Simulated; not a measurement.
# Mg_i (4-fold void) in MgS (F-43m), charge +1, part 2 of 2

Aim: the structure, spin and electronic states of Mg_i (4-fold void) in MgS (F-43m) with charge +1. The model is a cell of 54 host atoms with 1 Mg put in.

Plane-wave PAW DFT, r2SCAN; relaxation and single points of a defect supercell at fixed charge in a uniform background.

So far: The starting structure; Relaxing the atoms, r2SCAN.

## (2) Relaxing the atoms, r2SCAN (continued)

Level of this step: plane-wave PAW DFT, r2SCAN; relaxation of all atoms of a defect supercell at fixed charge in a uniform background; PAW set soft_1.

Relaxation path:

| step | energy less that of the first step (eV) | largest force component (eV/Å) |
| --- | --- | --- |
| 1 | 0.0000 | 1.8746 |
| 2 | -1.6175 | 0.7347 |
| 3 | -1.8443 | 0.2604 |
| 4 | -1.8463 | 0.2575 |
| 5 | -1.8962 | 0.0694 |
| 6 | -1.9174 | 0.0378 |
| 7 | -1.8715 | 0.5480 |
| 8 | -1.9209 | 0.0237 |
| 9 | -1.9215 | 0.0179 |

Relaxation step 7 was tried and not accepted.

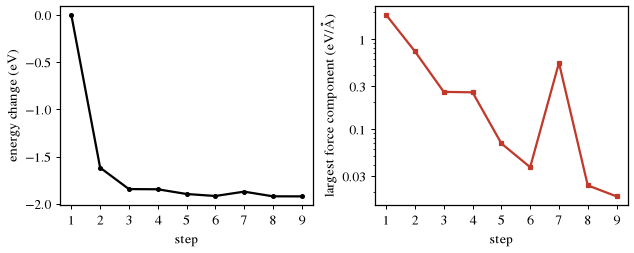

Energy and largest force along the relaxation.

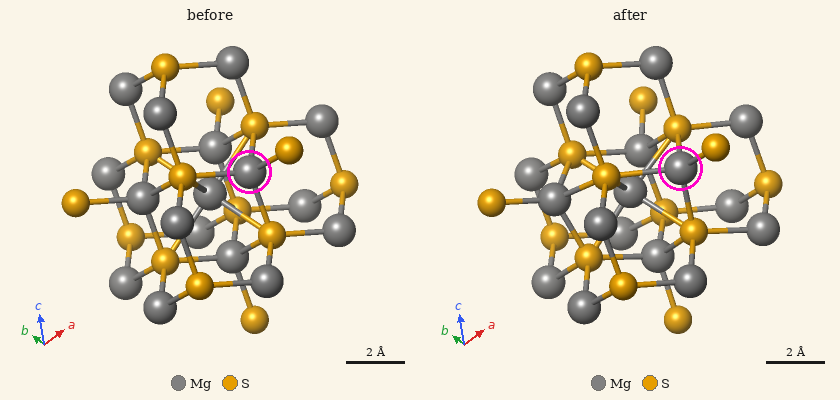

Before and after: the atoms that start within 5 Å of the centre. Mg19, which moves most, is ringed if it is among them.

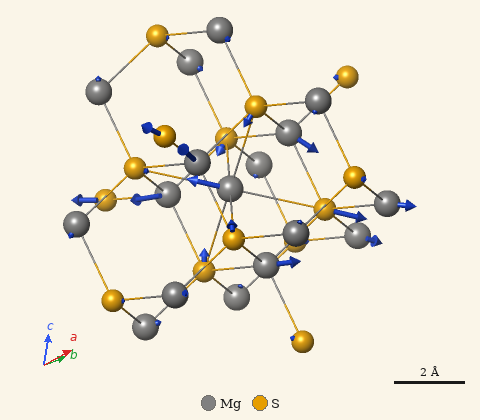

Displacements in the relaxation from the typed sites near the centre, exaggerated, the mean shift taken out; the longest in the cell stands for 0.42 Å.

The atoms that moved most (Å, from the sites as typed, ahead of the random displacement, the mean shift of all atoms taken out):

```csv
atom,dx,dy,dz,length
Mg19,-0.259,0.248,-0.212,0.416
Mg7,0.247,-0.259,-0.209,0.414
S30,-0.004,-0.004,0.320,0.320
Mg55,0.001,0.004,-0.319,0.319
S32,-0.130,0.123,-0.211,0.277
S44,0.122,-0.127,-0.212,0.276
Mg29,0.055,0.054,0.220,0.233
Mg25,-0.061,-0.062,0.216,0.233
```

The largest force component ends at 0.0179 eV/Å, within the tolerance of 0.02 eV/Å. The energy fell by 1.92 eV, counted from the randomly displaced start.

Neighbours of Mg55 at the end:

```csv
atom,distance (Å)
S2,2.459
Mg19,2.697
Mg7,2.699
S20,2.727
Mg25,2.731
S8,2.731
S24,2.734
S12,2.739
Mg29,2.746
```

## (3) Single point

The relaxed structure is kept and the sampling changed to a 2×2×2 shifted mesh. This run also reports how far each state near the gap is spread, and the spin density at the nuclei.

The sampling is now a 2×2×2 shifted mesh.

Contents of qp1_M1.point/input.yaml:

```yaml
crystal:
  checkpoint: "../qp1_M1.relax.run"
  host: checkpoint
total_charge: 1
basis:
  ecutwfc: 500
  xc_grid: 2
hamiltonian:
  xc: r2scan
  pseudopotentials: { kind: paw, paw: { folder: soft_1 } }
kpoints:
  mp_grid: { grid: [2, 2, 2], shift: [0.5, 0.5, 0.5] }
magnetization:
  spin_polarized: true
  initial_magnetization: 1
  spin_locking: { lock_magnetization: hard }
scf:
  occupations: { method: fermi_dirac, width: 0.01 }
  max_iter: 100
output:
  forces: true
  eigenvalues: true
  charged_corrections:
    epsilon: 4.14
    static_epsilon: 6.73
    defect_position: [0.25, 0.25, 0.916667]
  eigenstates: { localisation: true }
  populations: true
  efg: {}
  band_densities: [{ bands: [v1, v1] }, { bands: [c1, c1] }]
  write_density: true
  write_potential: true
  volumetric_format: npy
  elf: true
checkpoint:
  read: "../qp1_M1.relax.run"
  write: "../qp1_M1.point.run"
  compress: false
  write_wavefunctions: false
  write_every: 100000
```

Started as:

```sh
dft run input.yaml --threads 4 --pin off --max-ram 15073MiB --backend cpu --events-out ev --progress --plain --runs-dir out
```

Numbers of over 12 decimals in the logs are rounded to 6 here.

The program printed:

```text
[...]
crystal.checkpoint: the structure is that of <dir>, a `relax` run, at its step 9: its result, under r2scan at a charge of 1 e; 55 atoms read, 0 with a starting moment; crystal.structure_sha256 for this input is
[...]
Crystal: 55 atoms, lattice volume = 1226.153 Å³
Basis set: ecut = 500 eV, 30923 PW (Γ), exchange–correlation on 180×180×180 points (8 copies of the dense FFT grid, shifted against one another)
Bands: 276, of which v1, the nominal top of the filled ones, is band 221 counted from 1 (220 counted from 0)
Symmetry: 1 space group operations
[...]
k-points: 4 of 8 (time reversal used)
[...]
Stability of the state it starts from, as read at its close in the collinear treatment: not read, because the mixer in use, unlike msr1, does not test its closes by its own steps (another_mixer); its run was given moments
Starting moments: Σ|m| = 1 μB on 55 of 55 sites; this step starts from the density that it was given
[...]
SCF iter  11: F=-78487.723920 eV  HF=-78487.723920 eV  |F-HF|=8.12e-9  |Δ(HF+E_count)|=   3.52e-8  Δρ=3.45e-7 (↑3.45e-7 ↓3.44e-7)  dr2=5.19e-9  dr2_τ=4.40e-11  dr2_m=1.87e-10  M=1.000 μB ∫|m|=1.104 μB  ethr=8.64e-12  ⟨swp⟩=9.0  Hψ=13222  notcnv=0
SCF 1 converged in 11 iterations: F = -78487.723920 eV  dr2 = 5.19e-9
[...]
this state was not tested for a lower state beside it, because the mixer in use, unlike msr1, does not test its closes by its own steps (another_mixer; see scf.mixing.algorithm and scf.lower_state_search)
SCF converged after 11 iterations
Magnetization: 1.0000 μB (221.0000 up, 220.0000 down)
Absolute magnetization: 1.0991 μB (∫|ρ↑−ρ↓|, with the PAW one-centre terms)
[...]
Per-site moments (μB) at R_I (Å): [(0.000610159, 1.003454), (0.00390917, 1.014525), (0.000685528, 1.004385), [... 52 left out ...]
Free energy (F): -78487.723920 eV
[...]
Internal energy: -78487.723920 eV  (E = F + TS)
E sigma→0 (E₀):  -78487.723920 eV
Fermi energy:    6.949044 (↑ 7.033341, ↓ 5.126968) eV
[...]
--- Forces (eV/Å), atoms counted from 1 ---
  atom   1  Mg     0.00788478     0.00609864     0.01430691
  atom   2  S     -0.00465814    -0.00232976    -0.04424187
  [... 4 atoms left out ...]
  atom   7  Mg    -0.00512390     0.00042822     0.00008544
  atom   8  S      0.06664690     0.04433520     0.03471497
  [... 3 atoms left out ...]
  atom  12  S     -0.03625510    -0.07105215    -0.00726928
  [... 6 atoms left out ...]
  atom  19  Mg    -0.00219152    -0.00200983     0.00056449
  atom  20  S      0.04638763     0.06722662     0.03608430
  [... 3 atoms left out ...]
  atom  24  S     -0.07437413    -0.03892697    -0.00847223
  atom  25  Mg    -0.00816293    -0.00782473    -0.01632974
  [... 3 atoms left out ...]
  atom  29  Mg     0.01890293     0.01784570    -0.03245964
  [... 25 atoms left out ...]
  atom  55  Mg    -0.01356644    -0.01875999     0.00875237
  max |Σ_I F_I| component: 1.51e-2 eV/Å
--- PAW observables at the nuclei: V_zz in 10²¹ V/m², potentials from the cell's mean, atoms counted from 1 ---
  [... 2 lines on atoms farther from the defect left out ...]
  atom   2  S  V_zz =    -2.717679   η = 0.1019   by run symmetry: allowed
            electrostatic potential = -1629.856621 V   contact ρ = 19864.659778 e/Å³   contact ρ_s (e/Å³): all electrons +0.102006, valence +0.100106
  [... 8 lines on atoms farther from the defect left out ...]
  atom   7  Mg V_zz =    -2.538546   η = 0.3832   by run symmetry: allowed
[...]
atom   8  S  V_zz =    -2.282665   η = 0.6407   by run symmetry: allowed
[...]
atom  12  S  V_zz =    -2.269656   η = 0.6448   by run symmetry: allowed
[...]
atom  19  Mg V_zz =    -2.543778   η = 0.3744   by run symmetry: allowed
[...]
atom  20  S  V_zz =    -2.293811   η = 0.6403   by run symmetry: allowed
[...]
atom  24  S  V_zz =    -2.273799   η = 0.6446   by run symmetry: allowed
[...]
atom  25  Mg V_zz =    -1.947917   η = 0.8906   by run symmetry: allowed
[...]
atom  29  Mg V_zz =    -1.889768   η = 0.8972   by run symmetry: allowed
[...]
atom  55  Mg V_zz =    -2.060668   η = 0.0148   by run symmetry: allowed
[...]
--- Charged-cell corrections in eV (Makov–Payne, q = +1.000 e, ε = 4.140 of the electrons, 6.730 with the ions) ---
[...]
E_corr1          = +0.469295  (monopole, q²α_M/2εL)
  F Makov-Payne    = n/a  (the rows are of the electrons' constant alone; dft place-levels tells what screens the charge)
[...]
--- Band table (eV; the first three rows and the last of 8) ---
[...]
[... further k-points left out ...]
--- Löwdin populations: 55 sites ---
  site symbol       q [e]    m [muB]
     0     Mg      8.5619     0.0005
     1      S      7.3039     0.0179
  [... 4 atoms left out ...]
     6     Mg      8.5733     0.0053
     7      S      7.2959     0.0306
  [... 3 atoms left out ...]
    11      S      7.2955     0.0296
  [... 6 atoms left out ...]
    18     Mg      8.5732     0.0054
    19      S      7.2961     0.0307
  [... 3 atoms left out ...]
    23      S      7.2956     0.0297
    24     Mg      8.5821     0.0185
  [... 3 atoms left out ...]
    28     Mg      8.5798     0.0163
  [... 25 atoms left out ...]
    54     Mg      8.9011     0.3825
  spilling = 0.008000 (of n_electrons = 441.000000)
--- Band densities, each state counted as filled ---
  window                                       electrons  max residual (eV)  cut levels
  bands: [v1, v1]                    1.000000 + 1.000000             4.3e-4           0
  bands: [c1, c1]                    1.000000 + 1.000000             5.0e-4           0
```

It took 7.5 min on 4 threads of Arm Neoverse V1, shared host; peak memory 8.4 GiB.

Under r2SCAN at a 2×2×2 shifted mesh the largest force component on this structure is 0.07 eV/Å.

From eigenstates.tsv, first k-point; energies on the run's zero. The participation number counts the atoms that a state is spread over, of 55; bands count from 0.

| spin | band | energy (eV) | occupation | participation | largest share on | share |
| --- | --- | --- | --- | --- | --- | --- |
| down | 214 | 2.734 | 1.00 | 27.6 | S18 | 0.07 |
| down | 215 | 2.746 | 1.00 | 28.5 | S36 | 0.07 |
| down | 216 | 2.811 | 1.00 | 28.4 | S18 | 0.07 |
| down | 217 | 2.826 | 1.00 | 27.1 | S52 | 0.06 |
| down | 218 | 2.965 | 1.00 | 27.4 | S50 | 0.07 |
| down | 219 | 2.979 | 1.00 | 25.2 | S52 | 0.08 |
| down | 220 | 7.273 | 0.00 | 44.2 | Mg55 | 0.07 |
| down | 221 | 7.718 | 0.00 | 30.2 | Mg55 | 0.13 |
| down | 222 | 7.809 | 0.00 | 48.9 | Mg7 | 0.04 |
| down | 223 | 7.852 | 0.00 | 48.0 | Mg19 | 0.04 |
| down | 224 | 8.143 | 0.00 | 42.5 | Mg19 | 0.05 |
| up | 215 | 2.739 | 1.00 | 28.1 | S36 | 0.07 |
| up | 216 | 2.803 | 1.00 | 28.0 | S18 | 0.07 |
| up | 217 | 2.818 | 1.00 | 27.5 | S34 | 0.06 |
| up | 218 | 2.957 | 1.00 | 27.3 | S50 | 0.07 |
| up | 219 | 2.973 | 1.00 | 24.8 | S52 | 0.08 |
| up | 220 | 6.482 | 1.00 | 8.5 | Mg55 | 0.29 |
| up | 221 | 7.441 | 0.00 | 48.5 | Mg7 | 0.04 |
| up | 222 | 7.789 | 0.00 | 48.8 | Mg7 | 0.04 |
| up | 223 | 7.829 | 0.00 | 48.6 | Mg19 | 0.04 |
| up | 224 | 8.013 | 0.00 | 43.5 | Mg3 | 0.05 |
| up | 225 | 8.170 | 0.00 | 40.1 | Mg7 | 0.05 |

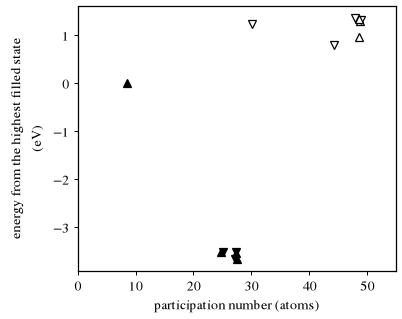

States next to the filling edge at the first k-point: energy against spread. Filled marks are occupied, open marks empty; triangles up and down are the spins.

Under r2SCAN at the first k-point of a 2×2×2 shifted mesh, the highest filled state is spin up, spread over 9 of 55 atoms, and the lowest empty one, 0.79 eV above it, is spin down, spread over 44 of 55 atoms.

Löwdin populations of the atoms near the centre, and their excess over far atoms of the same element, which can also hold differences between inequivalent host sites (the log counts sites from 0):

```
atom  distance from the centre (Å)  electrons  excess
Mg55                          0.32      8.901   0.339
Mg25                          2.51      8.582   0.020
Mg29                          2.53      8.580   0.018
 S20                          2.71      7.296  -0.015
  S8                          2.72      7.296  -0.015
 S24                          2.72      7.296  -0.015
 S12                          2.73      7.295  -0.016
  S2                          2.78      7.304  -0.007
```

The largest moments in the atoms' spheres: Mg55 0.14, S30 0.04, S8 0.03, S20 0.03, S12 0.03, S24 0.03 μB.

Isotropic hyperfine couplings from the contact spin densities (Fermi contact term with core polarisation, no dipolar part), the largest:

```
atom  isotope  distance from the centre (Å)  contact spin density (e/Å³)  A (MHz)
Mg55     25Mg                          0.32                         5.98   -242.5
 S30      33S                          3.15                         1.26     64.0
  S8      33S                          2.72                        0.915     46.6
 S20      33S                          2.71                        0.912     46.4
 S12      33S                          2.73                        0.889     45.2
 S24      33S                          2.72                        0.886     45.1
Mg25     25Mg                          2.51                        0.243     -9.9
Mg29     25Mg                          2.53                        0.196     -8.0
 S34      33S                          6.25                        0.117      6.0
 S46      33S                          6.25                        0.117      5.9
```

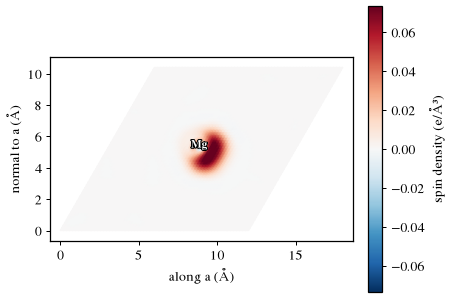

Spin density in the ac plane at fractional y = 0.250, through the centre, with atoms of Mg within 0.45 Å of it.

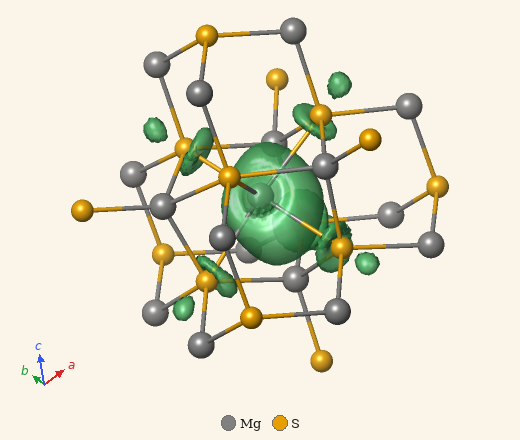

Surfaces of spin density = ±0.013 e/Å³, which hold about 50 % of the integral of its size. The two colours are the two signs. Atoms within 5.5 Å of the centre are drawn.

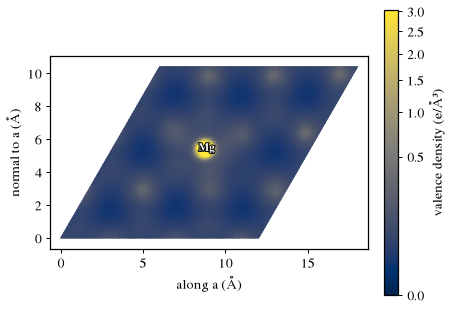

Valence density in the ac plane at fractional y = 0.250, through the centre, with atoms of Mg within 0.45 Å of it. It is the smooth field of the valence electrons, not physical close to the nuclei. The colour scale is stretched toward low values.

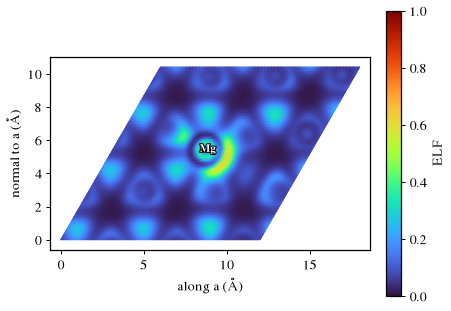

ELF in the ac plane at fractional y = 0.250, through the centre, with atoms of Mg within 0.45 Å of it. It is the smooth field of the valence electrons, not physical close to the nuclei.

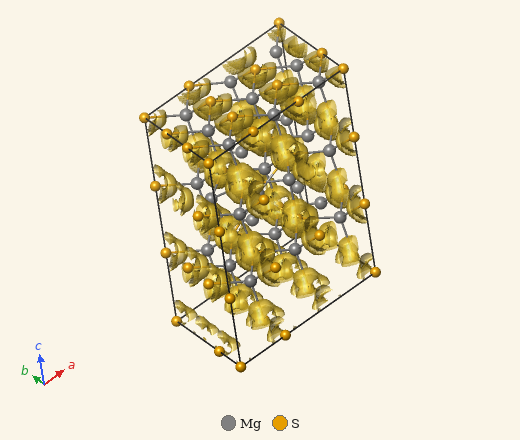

Surface of ELF = 0.84. Bonds to atoms that aren't drawn are left out.

From the caveats of place-levels on the r2SCAN run of this state at a 2×2×2 shifted mesh, each cut to its opening words:

- charge +1 (1 μB): it parts from the run at its places by a charge that spreads by about 3.4 Å along one vector (1.7 Å or more is wide), by its potential at epsilon 4.14, taken [...]
- charge +1 (1 μB): flagged: stability check not made

## (4) Results

| Quantity | Value |
| --- | --- |
| charge | +1 |
| total moment | 1.00 μB, locked in the input |
| energy gained in the first finished relaxation of this state as set up | 1.92 eV, from the start as set up |
| largest displacement from the places given at the start | 0.42 Å |
| neighbours of Mg55 | S 2.46, Mg 2.70, Mg 2.70, S 2.73, Mg 2.73, S 2.73, S 2.73, S 2.74, Mg 2.75 Å |
| highest filled state at the first k-point | spin up, spread over 9 of 55 atoms |
| lowest empty state at the first k-point | 0.79 eV above it, spin down, spread over 44 of 55 atoms |

**Reading.** At charge +1 the cell relaxes by 1.92 eV from its start (a figure that depends in part on that start) in its first finished relaxation; after the last one (r2SCAN) atoms stand up to 0.42 Å from the places given at the start; at the first k-point the highest filled state is spread over 9 of 55 atoms and the lowest empty one lies 0.79 eV above it. place-levels (r2SCAN) holds charge +1 at 1 μB, and puts (+2/+1) at 3.42 eV and (+1/0) at 3.84 eV above the valence top, with a gap of 4.14 eV. The energy fell by 1.921 eV from the randomly displaced start; against the sites as typed, Mg19 ends farthest off, by 0.42 Å, once the mean shift is taken out. Against a neutral run at the same places, place-levels reads the difference in charge as wide (3.41 Å where it is widest against the cell, wide from 1.70 Å); the carrier so read can be that of either run. Limits: r2SCAN makes the gap too small and tends to spread out bound carriers.

[Logs are printed without paths, hosts, clocks, repeated set-up lines and the standing remarks that a program may print on its own settings, such as how far it seeks lower states.]

[Hosts, paths, dates, database ids (printed as entryN), source tags and the programs' standing remarks are cut or masked in the printed files.]

[A defect's name tells the site on which it was built; relaxed atoms can leave that site.]

[For some hosts the program warned that the k-mesh of the response run may be too coarse for force constants and the static dielectric constant; such warnings are not shown here.]
